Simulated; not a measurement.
# CdS: band gap by functional

Greenockite (CdS) (space group P6₃mc, No. 186), a = 4.150 Å and c = 6.737 Å. Every run used the same cell, in the unnamed code. The cell is the measured one.

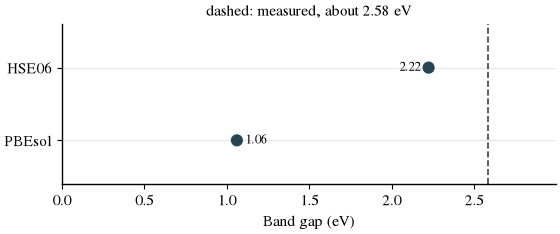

PBEsol gives the smallest gap, 1.06 eV, and HSE06 the largest, 2.22 eV. Beside the measured gap of about 2.58 eV, PBEsol lies 59 % too low and HSE06 14 % too low. Both place the band edges at Γ, so the gap is direct.

Unless a measurement is named, the values are calculated.

Wall times in the study that this comes from, which may hold more runs than are used here (unnamed code, PBEsol, CdS, 4 atoms, cutoff 420 eV), all on 16 threads of Intel Xeon 6975P-C (Granite Rapids), shared host:

| run | k-mesh | dense mesh | wall time |
| --- | --- | --- | --- |
| SCF | 6×6×4 | – | 0.74 s |
| relaxation of atoms | 9×9×4 | – | 2.6 s |
| SCF, dense-mesh levels and bands, from a saved state | 9×9×4 | 12×12×8 | 2.3 s |
| SCF and states at listed k-points, from a saved state | 9×9×4 | – | 2 s |
